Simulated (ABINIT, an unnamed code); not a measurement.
## How the form of the self-energy moves the gap of BiTeI (P3m1)

Aim: compare treatments of exchange, screening and correlation for the gap of BiTeI (P3m1).

Method: LDA and many-body steps on it, plane waves, in ABINIT 10.8.3.

**The experiments to reproduce.**

- Gap 0.38 eV: experimental band gap quoted from earlier work; bulk crystal (quoted in “Infrared and Raman spectroscopy measurements of a transition in the crystal structure and a closing of the energy gap of BiTeI under pressure”, 2013, arxiv:1305.5485).

### Step 1. Set-up

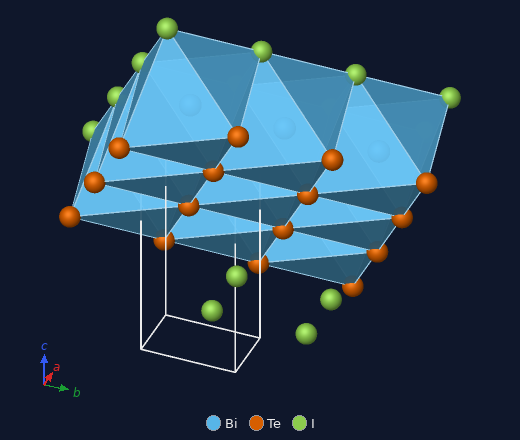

The cell as given, from a free direction (bismuth blue, tellurium orange, iodine green). 2×2×1 cells are drawn. Bonds to atoms that aren't drawn are left out. Some periodic images of atoms are drawn too.

 The runs that relaxed it are not among those shown. Spin-orbit coupling is left out unless a step names it.

### Step 2. Empty states on the mesh, 3×3×2 mesh, 808 bands

This step: ABINIT 10.8.3; DFT, LDA, plane waves, norm-conserving pseudopotentials.

The sums over transitions need many empty states on a uniform mesh; this step solves for them.

run.abi reads:

```
acell 3*1.0 Angstrom
rprim 
  4.339000001720 -0.000000000399 0.000000000000
  -2.169500000514 3.757684228710 0.000000000000
  0.000000000000 0.000000000000 6.854000000000
ntypat 3
znucl 83 52 53
natom 3
typat 1 2 3
xred 
  -0.000000000000 -0.000000000000 0.921045105949
  0.666666666667 0.333333333333 0.674954292903
  0.333333333333 0.666666666667 0.223300591148
pp_dirpath "pseudos"
pseudos "Bi.upf, Te.upf, I.upf"
ecut 34
ngkpt 3 3 2
nshiftk 1
shiftk 0 0 0
kptopt 1
chksymbreak 0
iscf -2
irdden 1
istwfk *1
nband 808
nbdbuf 72
tolwfr 1e-09
nstep 60
prtvol 0
indata_prefix "in"
outdata_prefix "out"
tmpdata_prefix "tmp"
```

Launch:

```
> OMP_NUM_THREADS=1 mpirun -n 8 abinit run.abi > log
```

Numbers of over 12 decimals in the logs are rounded to 6 here.

The log of the run:

```text
.Version 10.8.3 of ABINIT. v10.8.2 released Aug 2026.

 Symmetries : space group P3 m 1 (#156); Bravais hP (primitive hexag.)
[... echo of the input left out ...]
== DATASET  1 ==================================================================
-   mpi_nproc: 8, omp_nthreads: 1 (-1 if OMP is not activated)
-    --> not optimal distribution: autoparal keyword recommended in input file <--

--- !DatasetInfo
iteration_state: {dtset: 1, }
dimensions: {natom: 3, nkpt: 6, mband: 808, nsppol: 1, nspinor: 1, nspden: 1, mpw: 7173, }
cutoff_energies: {ecut:  34.0, pawecutdg:  -1.0, }
[...]
7.54460    7.54950    7.54973    7.56215    7.56563    7.56995    7.57078    7.58041
   7.58481    7.58685    7.58951    7.59802    7.60030    7.64402    7.64924    7.65841
 prteigrs : prtvol=0 or 1, do not print more k-points.

== END DATASET(S) ==============================================================
================================================================================

 -outvars: echo values of variables after computation  --------
            nband         808
             nkpt           6
          spgroup         156
 [... the other variables as echoed above ...]

 Calculation completed.
```

Elapsed: 12 min, on 8 MPI ranks of Arm Neoverse V1, shared host; peak memory 1.4 GiB.

Numbers from this step:

- gap: 1.118 eV
- k of the valence top: 0, 0, 0.5
- k of the conduction bottom: 0, 0, 0.5
- least direct gap: 1.118 eV
- k points computed: 6
- lowest point of the top converged band, above the valence top: 187.6837 eV

On this mesh the gap is 1.118 eV.

The density comes from a self-consistent run that is not shown.

### Step 3. Screening, 3×3×2 mesh, 311 bands, screening to 176.9 eV

The RPA dielectric matrix is built and inverted for each q.

This step: RPA screening on LDA, plane waves, norm-conserving pseudopotentials.

run.abi, as its differences from that of step 2:

```diff
@@ -21,10 +21,11 @@
 chksymbreak 0
-iscf -2
-irdden 1
 istwfk *1
-nband 808
-nbdbuf 72
-tolwfr 1e-09
-nstep 60
-prtvol 0
+occopt 1
+irdwfk 1
+optdriver 3
+nband 311
+ecuteps 6.5
+inclvkb 2
+awtr 1
+symchi 1
 indata_prefix "in"
```

The log of the run:

```text
.Version 10.8.3 of ABINIT. v10.8.2 released Aug 2026.

 Symmetries : space group P3 m 1 (#156); Bravais hP (primitive hexag.)
[... echo of the input left out ...]
== DATASET  1 ==================================================================
-   mpi_nproc: 8, omp_nthreads: 1 (-1 if OMP is not activated)

--- !DatasetInfo
iteration_state: {dtset: 1, }
dimensions: {natom: 3, nkpt: 6, mband: 311, nsppol: 1, nspinor: 1, nspden: 1, mpw: 7173, }
cutoff_energies: {ecut:  34.0, pawecutdg:  -1.0, }
electrons: {nelect:   3.80000000E+01, charge:   0.00000000E+00, occopt:   1.00000000E+00, tsmear:   1.00000000E-02, }

 SCREENING: Calculation of the susceptibility and dielectric matrices

 Based on a program developped by R.W. Godby, V. Olevano, G. Onida, and L. Reining.
 Incorporated in ABINIT by V. Olevano, G.-M. Rignanese, and M. Torrent.
.Using double precision arithmetic ; gwpc =  8

[... cell and pseudopotentials left out ...]
--------------------------------------------------------------------------------

 ==== K-mesh for the wavefunctions ====
 Number of points in the irreducible wedge :     6
[... list of points left out ...]
 Together with  6 symmetry operations and time-reversal symmetry
 yields    18 points in the full Brillouin Zone.

 ==== Q-mesh for the screening function ====
 Number of points in the irreducible wedge :     6
[... list of points left out ...]
 Together with  6 symmetry operations and time-reversal symmetry
 yields    18 points in the full Brillouin Zone.

 setmesh: FFT mesh size selected  =    27x   27x   50
          total number of points  =        36450

 vcoul_init : cutoff-mode = AUXILIARY_FUNCTION
 q-points for optical limit:   1
     1)      0.000010    0.000020    0.000030

- screening: taking advantage of time-reversal symmetry
- Maximum band index for partially occupied states nbvw = 19
- Remaining bands to be divided among processors   nbcw = 292
- Number of bands treated by each node ~36

 Number of electrons calculated from density =   38.0000; Expected =   38.0000
 average of density, n =  0.050389
 r_s =    1.6795
 omega_plasma =   21.6532 [eV]

 calculating chi0 at frequencies [eV] :
  1    0.000000E+00    0.000000E+00
  2    0.000000E+00    2.165320E+01

--------------------------------------------------------------------------------
  q-point number  1        q = ( 0.000000, 0.000000, 0.000000) [r.l.u.]
--------------------------------------------------------------------------------
[... chi0 elements left out ...]
 For q-point:  0.000010 0.000020 0.000030
  dielectric constant =  15.6336
  dielectric constant without local fields =  18.9607

  Average fulfillment of the sum rule on Im[epsilon] for q-point    1 :    116.10  [%]
[... wings left out ...]
  q-point number  2        q = ( 0.333333, 0.000000, 0.000000) [r.l.u.]
--------------------------------------------------------------------------------
[... chi0 elements left out ...]
  Average fulfillment of the sum rule on Im[epsilon] for q-point    2 :    124.61  [%]

 [... 4 further q-points ...]
```

The job ended after 87 s (8 MPI ranks; peak memory 2.6 GiB; 12 min of CPU time).

Numbers from this step:

```yaml
eps_infinity_with_local_fields_on_this_mesh_along_the_program_s_q_direction: 15.63
the_same_without_local_fields: 18.96
plasma_frequency: 21.65 eV
plane_waves_in_the_screening_matrix: 603
```

Local fields lower ε∞ by 18 %. On a Γ-centred mesh this coarse the value itself is usually too large, while a short band sum pulls it down.

### Step 4. G0W0, Godby-Needs plasmon pole

The self-energy is evaluated for the states that the input lists, and the levels follow from it, in one-shot runs by the linearised quasiparticle equation.

This step: G0W0 on LDA, plane waves, norm-conserving pseudopotentials.

run.abi, as its differences from that of step 3:

```diff
@@ -24,8 +24,17 @@
 irdwfk 1
-optdriver 3
+optdriver 4
 nband 311
+gwcalctyp 0
+ecutsigx 34
+symsigma 1
+nkptgw 2
+kptgw 
+  0.0000000000 0.0000000000 0.5000000000
+  0.0000000000 0.0000000000 0.0000000000
+bdgw 
+  17 22
+  17 22
 ecuteps 6.5
-inclvkb 2
-awtr 1
-symchi 1
+irdscr 1
+ppmodel 1
 indata_prefix "in"
```

The log of the run:

```text
.Version 10.8.3 of ABINIT. v10.8.2 released Aug 2026.

 Symmetries : space group P3 m 1 (#156); Bravais hP (primitive hexag.)
[... echo of the input left out ...]
== DATASET  1 ==================================================================
-   mpi_nproc: 8, omp_nthreads: 1 (-1 if OMP is not activated)

--- !DatasetInfo
iteration_state: {dtset: 1, }
dimensions: {natom: 3, nkpt: 6, mband: 311, nsppol: 1, nspinor: 1, nspden: 1, mpw: 7173, }
cutoff_energies: {ecut:  34.0, pawecutdg:  -1.0, }
electrons: {nelect:   3.80000000E+01, charge:   0.00000000E+00, occopt:   1.00000000E+00, tsmear:   1.00000000E-02, }

 SIGMA: Calculation of the GW corrections

 Based on a program developped by R.W. Godby, V. Olevano, G. Onida, and L. Reining.
 Incorporated in ABINIT by V. Olevano, G.-M. Rignanese, and M. Torrent.
.Using double precision arithmetic ; gwpc =  8

[... cell and pseudopotentials left out ...]
--------------------------------------------------------------------------------

 ==== K-mesh for the wavefunctions ====
 Number of points in the irreducible wedge :     6
[... list of points left out ...]
 Together with  6 symmetry operations and time-reversal symmetry
 yields    18 points in the full Brillouin Zone.

 ==== Q-mesh for screening function ====
 Number of points in the irreducible wedge :     6
[... list of points left out ...]
 Together with  6 symmetry operations and time-reversal symmetry
 yields    18 points in the full Brillouin Zone.

 vcoul_init : cutoff-mode = AUXILIARY_FUNCTION
 q-points for optical limit:   1
     1)      0.000010    0.000020    0.000030
 setmesh: FFT mesh size selected  =    40x   40x   72
          total number of points  =       115200

 Number of electrons calculated from density =   38.0000; Expected =   38.0000
 average of density, n =  0.050389
 r_s =    1.6795
 omega_plasma =   21.6532 [eV]

 === KS Band Gaps ===
  >>>> For spin  1
   Minimum direct gap =   1.1181 [eV], located at k-point      :   0.0000  0.0000  0.5000
   Fundamental gap    =   1.1181 [eV], Top of valence bands at :   0.0000  0.0000  0.5000
                                       Bottom of conduction at :   0.0000  0.0000  0.5000
 SIGMA fundamental parameters:
 PLASMON POLE MODEL  1
 number of plane-waves for SigmaX                 7173
 number of plane-waves for SigmaC and W            603
 number of plane-waves for wavefunctions          7173
 number of bands                                   311
 number of independent spin polarizations            1
 number of spinorial components                      1
 number of k-points in IBZ                           6
 number of q-points in IBZ                           6
 number of symmetry operations                       6
 number of k-points in BZ                           18
 number of q-points in BZ                           18
 number of frequencies for dSigma/dE                 9
 frequency step for dSigma/dE [eV]                0.25
 number of omega for Sigma on real axis              0
 max omega for Sigma on real axis  [eV]           0.00
 zcut for avoiding poles [eV]                     0.10

 EPSILON^-1 parameters (SCR file):
 dimension of the eps^-1 matrix on file            603
 dimension of the eps^-1 matrix used               603
 number of plane-waves for wavefunctions          7173
 number of bands                                   311
 number of q-points in IBZ                           6
 number of frequencies                               2
 number of real frequencies                          1
 number of imag frequencies                          1

 matrix elements of self-energy operator (all in [eV])

 Perturbative Calculation

--- !SelfEnergy_ee
iteration_state: {dtset: 1, }
kpoint     : [   0.000,    0.000,    0.500, ]
spin       : 1
KS_gap     :    1.118
QP_gap     :    1.581
Delta_QP_KS:    0.463
data: !SigmaeeData |
     Band     E0 <VxcDFT>   SigX SigC(E0)      Z dSigC/dE  Sig(E)    E-E0       E
       17   2.320 -11.982 -14.297   1.487   0.778  -0.285 -12.626  -0.645   1.675
       18   2.320 -11.982 -14.297   1.487   0.778  -0.285 -12.626  -0.645   1.675
       19   2.933 -12.013 -13.441   0.782   0.783  -0.277 -12.519  -0.506   2.427
       20   4.051 -10.935  -7.905  -3.084   0.794  -0.260 -10.978  -0.043   4.008
       21   4.757 -11.357  -8.547  -2.948   0.789  -0.267 -11.466  -0.109   4.648
       22   4.757 -11.357  -8.547  -2.948   0.789  -0.267 -11.466  -0.109   4.648

--- !SelfEnergy_ee
iteration_state: {dtset: 1, }
kpoint     : [   0.000,    0.000,    0.000, ]
spin       : 1
KS_gap     :    2.321
QP_gap     :    2.952
Delta_QP_KS:    0.631
data: !SigmaeeData |
     Band     E0 <VxcDFT>   SigX SigC(E0)      Z dSigC/dE  Sig(E)    E-E0       E
[...]
20   4.503 -10.960  -7.843  -3.127   0.789  -0.268 -10.967  -0.007   4.496
       21   5.048 -11.603  -8.733  -3.017   0.787  -0.271 -11.719  -0.115   4.932
       22   5.048 -11.603  -8.733  -3.017   0.787  -0.271 -11.719  -0.115   4.932

== END DATASET(S) ==============================================================
================================================================================

 -outvars: echo values of variables after computation  --------
           etotal      0.0000000000E+00
            nband         311
             nkpt           6
          spgroup         156
 [... the other variables as echoed above ...]

 Calculation completed.
```

Wall time 52 s (8 MPI ranks); peak memory 3 GiB; 6.8 min of CPU time.

This step gave:

| Quantity | Value |
| --- | --- |
| G0W0 gap on the points computed | 1.581 eV |
| starting gap on the mesh | 1.118 eV |
| k of the valence top | 0, 0, 0.5 |
| k of the conduction bottom | 0, 0, 0.5 |
| Z at the valence top | 0.783 |
| Z at the conduction bottom | 0.794 |
| least direct G0W0 gap on the computed points | 1.581 eV |

The gap on the mesh goes from 1.12 eV to 1.58 eV, a correction of +0.46 eV.

### Step 5. G0W0, von der Linden-Horsch plasmon pole

run.abi, as its differences from that of step 4:

```diff
@@ -38,3 +38,3 @@
 irdscr 1
-ppmodel 1
+ppmodel 3
 indata_prefix "in"
```

The log of the run:

```text
.Version 10.8.3 of ABINIT. v10.8.2 released Aug 2026.

 Symmetries : space group P3 m 1 (#156); Bravais hP (primitive hexag.)
[... echo of the input left out ...]
== DATASET  1 ==================================================================
-   mpi_nproc: 8, omp_nthreads: 1 (-1 if OMP is not activated)

--- !DatasetInfo
iteration_state: {dtset: 1, }
dimensions: {natom: 3, nkpt: 6, mband: 311, nsppol: 1, nspinor: 1, nspden: 1, mpw: 7173, }
cutoff_energies: {ecut:  34.0, pawecutdg:  -1.0, }
electrons: {nelect:   3.80000000E+01, charge:   0.00000000E+00, occopt:   1.00000000E+00, tsmear:   1.00000000E-02, }

 SIGMA: Calculation of the GW corrections

 Based on a program developped by R.W. Godby, V. Olevano, G. Onida, and L. Reining.
 Incorporated in ABINIT by V. Olevano, G.-M. Rignanese, and M. Torrent.
.Using double precision arithmetic ; gwpc =  8

[... cell and pseudopotentials left out ...]
--------------------------------------------------------------------------------

 ==== K-mesh for the wavefunctions ====
 Number of points in the irreducible wedge :     6
[... list of points left out ...]
 Together with  6 symmetry operations and time-reversal symmetry
 yields    18 points in the full Brillouin Zone.

 ==== Q-mesh for screening function ====
 Number of points in the irreducible wedge :     6
[... list of points left out ...]
 Together with  6 symmetry operations and time-reversal symmetry
 yields    18 points in the full Brillouin Zone.

 vcoul_init : cutoff-mode = AUXILIARY_FUNCTION
 q-points for optical limit:   1
     1)      0.000010    0.000020    0.000030
 setmesh: FFT mesh size selected  =    40x   40x   72
          total number of points  =       115200

 Number of electrons calculated from density =   38.0000; Expected =   38.0000
[...]
number of omega for Sigma on real axis              0
 max omega for Sigma on real axis  [eV]           0.00
 zcut for avoiding poles [eV]                     0.10

 EPSILON^-1 parameters (SCR file):
 dimension of the eps^-1 matrix on file            603
 dimension of the eps^-1 matrix used               603
 number of plane-waves for wavefunctions          7173
 number of bands                                   311
 number of q-points in IBZ                           6
 number of frequencies                               2
 number of real frequencies                          1
 number of imag frequencies                          1

 matrix elements of self-energy operator (all in [eV])

 Perturbative Calculation

--- !SelfEnergy_ee
iteration_state: {dtset: 1, }
kpoint     : [   0.000,    0.000,    0.500, ]
spin       : 1
KS_gap     :    1.118
QP_gap     :    1.651
Delta_QP_KS:    0.533
data: !SigmaeeData |
     Band     E0 <VxcDFT>   SigX SigC(E0)      Z dSigC/dE  Sig(E)    E-E0       E
       17   2.320 -11.982 -14.297   0.991   0.835  -0.197 -13.088  -1.106   1.214
       18   2.320 -11.982 -14.297   0.991   0.835  -0.197 -13.088  -1.106   1.214
       19   2.933 -12.013 -13.441   0.295   0.838  -0.194 -12.963  -0.950   1.983
[...]
--- !SelfEnergy_ee
iteration_state: {dtset: 1, }
kpoint     : [   0.000,    0.000,    0.000, ]
spin       : 1
KS_gap     :    2.321
QP_gap     :    3.012
Delta_QP_KS:    0.691
data: !SigmaeeData |
     Band     E0 <VxcDFT>   SigX SigC(E0)      Z dSigC/dE  Sig(E)    E-E0       E
[...]
21   5.048 -11.603  -8.733  -3.398   0.840  -0.191 -12.047  -0.443   4.604
       22   5.048 -11.603  -8.733  -3.398   0.840  -0.191 -12.047  -0.443   4.604

== END DATASET(S) ==============================================================
================================================================================

 -outvars: echo values of variables after computation  --------
           etotal      0.0000000000E+00
            nband         311
             nkpt           6
          spgroup         156
 [... the other variables as echoed above ...]

 Calculation completed.
```

Run time: 27 s. Hardware: 8 MPI ranks; peak memory 2.5 GiB.

Numbers from this step:

| Property | Result |
| --- | --- |
| G0W0 gap on the points computed | 1.651 eV |
| starting gap on the mesh | 1.118 eV |
| k of the valence top | 0, 0, 0.5 |
| k of the conduction bottom | 0, 0, 0.5 |
| Z at the valence top | 0.838 |
| Z at the conduction bottom | 0.846 |
| least direct G0W0 gap on the computed points | 1.651 eV |

Against G0W0 in ABINIT (3×3×2 mesh, 311 bands, screening to 176.9 eV, Godby-Needs plasmon pole), the gap moves by +0.070 eV.

### Step 6. G0W0, Hybertsen-Louie plasmon pole

run.abi, as its differences from that of step 5:

```diff
@@ -38,3 +38,3 @@
 irdscr 1
-ppmodel 3
+ppmodel 2
 indata_prefix "in"
```

The log of the run:

```text
.Version 10.8.3 of ABINIT. v10.8.2 released Aug 2026.

 Symmetries : space group P3 m 1 (#156); Bravais hP (primitive hexag.)
[... echo of the input left out ...]
== DATASET  1 ==================================================================
-   mpi_nproc: 8, omp_nthreads: 1 (-1 if OMP is not activated)

--- !DatasetInfo
iteration_state: {dtset: 1, }
dimensions: {natom: 3, nkpt: 6, mband: 311, nsppol: 1, nspinor: 1, nspden: 1, mpw: 7173, }
cutoff_energies: {ecut:  34.0, pawecutdg:  -1.0, }
[...]
Band     E0 <VxcDFT>   SigX SigC(E0)      Z dSigC/dE  Sig(E)    E-E0       E
[...]
21   5.048 -11.603  -8.733  -3.285   0.832  -0.203 -11.949  -0.345   4.702
       22   5.048 -11.603  -8.733  -3.285   0.832  -0.203 -11.949  -0.345   4.702

== END DATASET(S) ==============================================================
================================================================================

 -outvars: echo values of variables after computation  --------
           etotal      0.0000000000E+00
            nband         311
             nkpt           6
          spgroup         156
 [... the other variables as echoed above ...]

 Calculation completed.
```

The job ended after 51 s (8 MPI ranks; peak memory 2.8 GiB; 6.7 min of CPU time).

This step gave:

* G0W0 gap on the points computed: 1.622 eV
* starting gap on the mesh: 1.118 eV
* k of the valence top: 0, 0, 0.5
* k of the conduction bottom: 0, 0, 0.5
* least direct G0W0 gap on the computed points: 1.622 eV

Against G0W0 in ABINIT (3×3×2 mesh, 311 bands, screening to 176.9 eV, Godby-Needs plasmon pole), the gap moves by +0.041 eV.

(Part 1 of 2 ends here.)

[Paths, hosts, dates, memory and timing lines, banners, echoed tables and standing remarks are left out of the program output.]

[Logs are printed without paths, hosts, clocks, repeated set-up lines and the standing remarks that a program may print on its own settings, such as how far it seeks lower states.]

[Runs of the session that timed out or met a known fault of the program may be left out.]

[Hosts, paths, dates, database ids (printed as entryN), source tags and the programs' standing remarks are cut or masked in the printed files.]

[G0W0 gaps are taken among the corrected bands and points alone; a level outside them can change the order at an edge.]

[Where the unnamed code stands beside ABINIT at settings called matched, ABINIT's density can come from a denser mesh and the files from another edition; pairs whose starting gaps differed by over 0.03 eV were left out, so agreement reads better than it is.]
